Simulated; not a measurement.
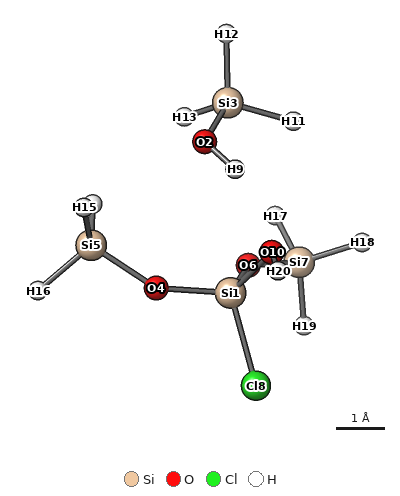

**Figure 1.** The input geometry (ball-and-stick view, seen at a tilt; atoms are numbered from 1 in the order of the input). Bond lengths as drawn: Cl–Si 2.04 Å, H–O 0.96 to 0.97 Å, H–Si 1.48 to 1.49 Å and O–Si 1.60 to 1.65 Å.

## Single-point calculation, with input and output: Si4H11ClO4

System: Si4H11ClO4.
Method: RKS PBE0-D4/def2-TZVPP.

The geometry is the product side of a reaction. The reaction was set up to form Si1–O10 and O2–H9 and to break Si1–O2 and H9–O10 (atoms counted from 1 in the order of the input); sticks are drawn by distance alone. The geometry comes from this level: PBE0-D4/def2-TZVP.

### Input
```yaml
crystal:
  periodic: [false, false, false]
  atoms:
    - {symbol: Si, position_ang: [0.735786, -1.330594, 0.662918]}
    - {symbol: O, position_ang: [0.918170, 1.738965, -0.454060]}
    - {symbol: Si, position_ang: [-0.306132, 2.010099, -1.520223]}
    - {symbol: O, position_ang: [0.646564, -0.422395, 1.975755]}
    - {symbol: Si, position_ang: [0.220058, 1.022459, 2.646850]}
    - {symbol: O, position_ang: [-0.611108, -1.223830, -0.201002]}
    - {symbol: Si, position_ang: [-1.584739, -1.882628, -1.352082]}
    - {symbol: Cl, position_ang: [1.073117, -3.254245, 1.251585]}
    - {symbol: H, position_ang: [1.495764, 0.983003, -0.620615]}
    - {symbol: O, position_ang: [1.965045, -0.870351, -0.322146]}
    - {symbol: H, position_ang: [-0.359223, 0.933008, -2.547889]}
    - {symbol: H, position_ang: [-0.105859, 3.314593, -2.203193]}
    - {symbol: H, position_ang: [-1.597436, 2.050207, -0.788350]}
    - {symbol: H, position_ang: [-0.969528, 1.581218, 1.963298]}
    - {symbol: H, position_ang: [1.363134, 1.960901, 2.579013]}
    - {symbol: H, position_ang: [-0.108999, 0.745154, 4.067133]}
    - {symbol: H, position_ang: [-2.686376, -0.926109, -1.603850]}
    - {symbol: H, position_ang: [-0.811576, -2.113020, -2.596732]}
    - {symbol: H, position_ang: [-2.128358, -3.169954, -0.854433]}
    - {symbol: H, position_ang: [2.851495, -1.146381, -0.081976]}
basis:
  gaussian: {orbitals: def2-TZVPP}
hamiltonian: {xc: pbe0, dispersion: d4}
output: {orbitals: {seedname: orbitals}}
```

Machine: 4 CPU threads and a GPU, shared host.

Run as:
```bash
dft run in.yaml --threads 4 --pin off --events-out ev --progress --plain --max-ram 66560MiB --backend cuda --devices 0, --max-vram 37GiB
```

### Output
```
Functional definition: PBE0
  name "PBE0"
  cite "Adamo & Barone, J. Chem. Phys. 110, 6158 (1999) doi:10.1063/1.478522"
  cite "Perdew, Burke & Ernzerhof, Phys. Rev. Lett. 77, 3865 (1996) doi:10.1103/PhysRevLett.77.3865"
  parent pbe
  parameter a = 0.25
  parameter kappa = 0.804
  parameter beta = 0.06672455060314922
  exchange = (1 - a)*pbe_x(kappa = kappa, mu = beta*pi^2/3) + a*exact_x
  correlation = pbe_c(beta = beta)
2742 factors; their error is unknown
mean field evaluation 1: about -52373.8322 eV, gradient 9.7e1 eV
mean field evaluation 2: about -52349.8321 eV, gradient 1.5e2 eV
mean field evaluation 4: about -52388.1005 eV, gradient 6.6e0 eV
mean field evaluation 8: about -52388.1687 eV, gradient 3.9e-1 eV
mean field evaluation 16: about -52388.2860 eV, gradient 2.5e-4 eV
mean field -52388.28599255 eV, -1925.2340001706 hartree, gradient 3.8e-5 eV, S^2 0.000000; 0 other end points of the search recorded, 0 dependent functions left out
reference -52388.28604077 eV, -1925.2340019425 hartree; 58, 58 occupied and 430, 430 virtual orbitals, 2742 factors
Total energy: -52388.89157210 eV, -1925.2562548086 hartree
```

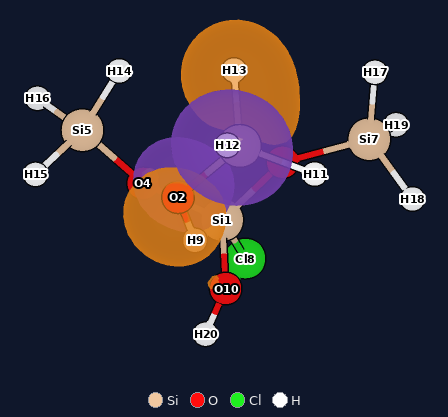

**Figure 2.** One frontier orbital at ±0.1 Å⁻³ᐟ² (orange and purple are the two phases), seen from the side. The HOMO, at −8.59 eV. It lies mainly on O2 (40 %), Si3 (25 %), H12 (20 %) and H13 (15 %).

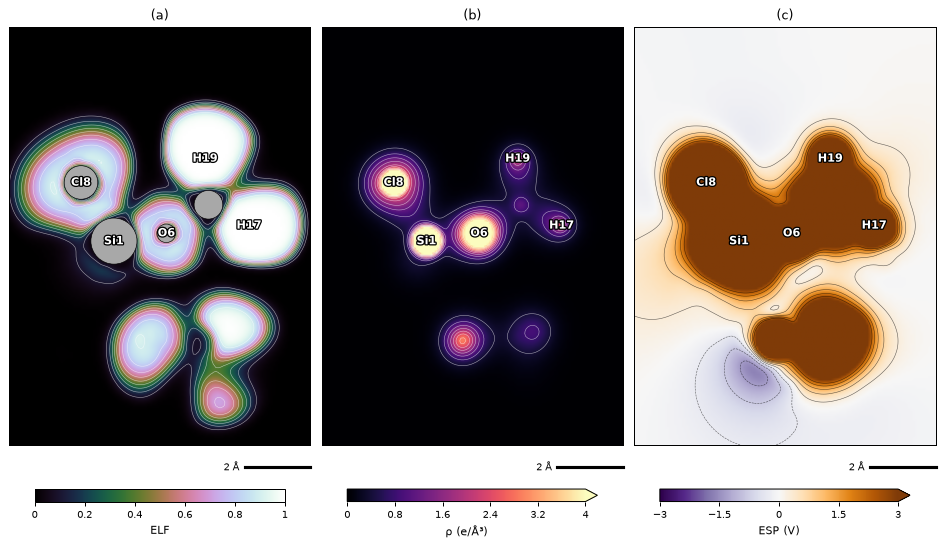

**Figure 3.** (a) ELF; (b) total electron density; (c) molecular electrostatic potential on the plane of atoms O6, Si1 and Cl8. Grey discs, where drawn, cover atomic cores.

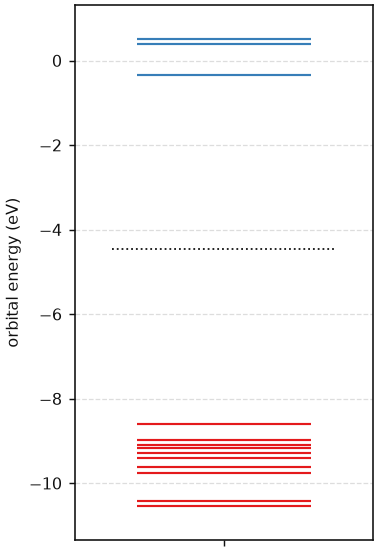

**Figure 4.** Orbital energies near the frontier; the dotted line parts filled from empty levels, and levels within 0.02 eV of each other stand side by side. Highest filled −8.59 eV, lowest empty −0.33 eV, 8.26 eV apart.

### Key numbers

```csv
quantity,value
outcome,converged
total energy,−52388.8916 eV
mean-field energy,−52388.2860 eV
dispersion energy,−0.6055 eV
SCF solution under orbital rotations,stable
HOMO,−8.59 eV
LUMO,−0.33 eV
wall time,13 s (CPU time 7.7 s; the host was busy)
peak memory,1.3 GiB
```

Hardware: one NVIDIA H100 GPU, with 4 threads of AMD EPYC 7R13. The machine and GPU were shared, and the program was a development build.
